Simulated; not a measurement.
# AlClO (triplet): trial inputs and their diagnosis at a displaced geometry (v1)

3 inputs are run for AlClO (triplet) as typed; the log has to tell whether the result can be used and what must change.

Program: an electronic-structure code, Gaussian basis. Level of theory: the settings change from run to run. These are calculated values, not measurements.

36 further runs of the same task are left out: 11 for a known fault of the program, 12 that didn't finish, 13 set aside as unsound or not needed.

**1. The system**

The geometry is a PBE0/def2-TZVP stationary point (not a proven minimum) with its atoms shifted at random (size 0.040 Å).

3 atoms, charge 0, spin multiplicity 3.

Atoms are counted from 1 here; the program's logs count them from 0.

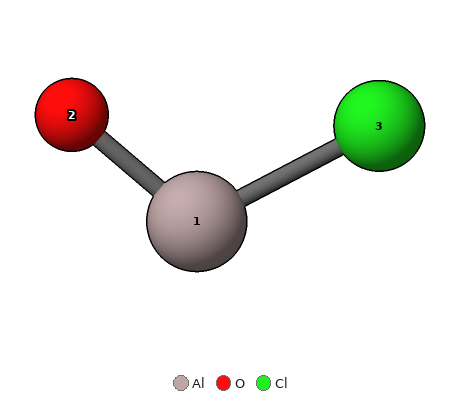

The structure; aluminium light grey, oxygen red, chlorine green; atoms are numbered from 1 in the order of the file.

**2. Input 1**

Contents of in.yaml:

```yaml
crystal:
  periodic: [false, false, false]
  atoms:
    - {symbol: Al, position_ang: [-0.021134, -0.634286, 0.652105]}
    - {symbol: O, position_ang: [-0.021967, 0.590220, 1.875634]}
    - {symbol: Cl, position_ang: [0.025997, 0.216367, -1.342730]}
basis:
  gaussian: {orbitals: STO-3G}
magnetization: {spin_polarized: false, initial_magnetization: 2}
correlation: {method: fic_mrcisd_q, electrons: all, active_space: {window: {electrons: 4, orbitals: 4}, states: [{multiplicity: 3, weights: [0]}]}}
accuracy: high
```

Command:

```console
> dft run in.yaml --threads 1 --pin off --events-out ev --progress --plain --max-ram 2393MiB
```

The log of the run:

```text
Error: set 0 asks for 1 states and needs as many positive weights; it has [0.0]
```

Run time: 0.03 s. Hardware: 1 thread of Intel Xeon at 2.50GHz, shared host.

What is wrong: The run was refused. The list of states asked for (weights, spin or count) can't be met. To mend it, mend what the message names.

**3. Input 2**

Contents of in.yaml:

```yaml
crystal:
  periodic: [false, false, false]
  atoms:
    - {symbol: Al, position_ang: [-0.021134, -0.634286, 0.652105]}
    - {symbol: O, position_ang: [-0.021967, 0.590220, 1.875634]}
    - {symbol: Cl, position_ang: [0.025997, 0.216367, -1.342730]}
basis:
  gaussian: {orbitals: cc-pVDZ}
magnetization: {spin_polarized: false, initial_magnetization: 2}
correlation: {method: sc_nevpt2, electrons: outside_noble_gas, active_space: {window: {electrons: 4, orbitals: 4}, places: [1, 2]}}
```

Same command.

The log of the run:

```text
Error: invalid value for `correlation.active_space`: name one of window, places and ras
```

Run time: 0.03 s. Hardware: 1 thread of Intel Xeon at 2.50GHz, shared host.

Diagnosis: The run was refused. The active space is defined twice. Cure: keep one definition.

**4. Input 3**

Contents of in.yaml:

```yaml
crystal:
  periodic: [false, false, false]
  atoms:
    - {symbol: Al, position_ang: [-0.021134, -0.634286, 0.652105]}
    - {symbol: O, position_ang: [-0.021967, 0.590220, 1.875634]}
    - {symbol: Cl, position_ang: [0.025997, 0.216367, -1.342730]}
basis:
  gaussian: {orbitals: cc-pVDZ}
magnetization: {spin_polarized: false, initial_magnetization: 2}
correlation: {method: sc_nevpt2, electrons: valence, active_space: {window: {electrons: 4, orbitals: 4}, states: [{multiplicity: 3, irrep: T2g, weights: [1]}]}}
```

The command is unchanged.

The log of the run:

```text
Functional definition: HF
  name "HF"
  cite "Fock, Z. Phys. 61, 126 (1930) doi:10.1007/BF01340294"
  parent pbe
  exchange = exact_x
  correlation = 0
the irreps are read with x along [0.016, 1.000, 0.000], y along [-0.017, 0.000, 1.000] and z along [1.000, -0.016, 0.017] of the geometry given
914 factors; integrals over basis functions are off by at most 1.4e-7 eV
mean field evaluation 1: about -21115.2010 eV, gradient 4.3e1 eV
mean field evaluation 2: about -21115.2334 eV, gradient 4.3e1 eV
mean field evaluation 4: about -21123.0226 eV, gradient 9.5e0 eV
mean field evaluation 8: about -21124.7050 eV, gradient 1.1e0 eV
mean field evaluation 16: about -21124.7410 eV, gradient 1.6e-4 eV
mean field evaluation 32: about -21120.6035 eV, gradient 3.3e-6 eV
mean field evaluation 64: about -21124.7304 eV, gradient 1.2e0 eV
mean field evaluation 96: about -21124.6111 eV, gradient 1.9e0 eV
mean field evaluation 128: about -21114.6011 eV, gradient 1.8e1 eV
mean field evaluation 160: about -21124.3927 eV, gradient 6.8e0 eV
mean field -21124.74098300 eV, -776.3199122616 hartree, gradient 2.3e-6 eV, S^2 2.000000; 14 other end points of the search recorded, 0 dependent functions left out
reference -21124.74098300 eV, -776.3199122616 hartree; 20, 18 occupied and 30, 32 virtual orbitals, 914 factors
Error: the irrep T2g is not accepted for these orbitals, which take A', A'', or 1 to 2
```

Run time: 10 s. Hardware: 1 thread of Intel Xeon at 2.50GHz, shared host.

What is wrong: The run stopped with an error. The symmetry label isn't in the molecule's group. To mend it, name an irrep that the log lists.

**5. How the runs ended**

```csv
input,level,ended,cause,time
1,"MRCISD+Q(4,4)/STO-3G",refused,"the list of states asked for (weights, spin or count) can't be met",0.03 s
2,"NEVPT2(4,4)/cc-pVDZ",refused,the active space is defined twice,0.03 s
3,"NEVPT2(4,4)/cc-pVDZ",stopped by an error,the symmetry label isn't in the molecule's group,10 s
```

2 refused, 1 stopped by an error.
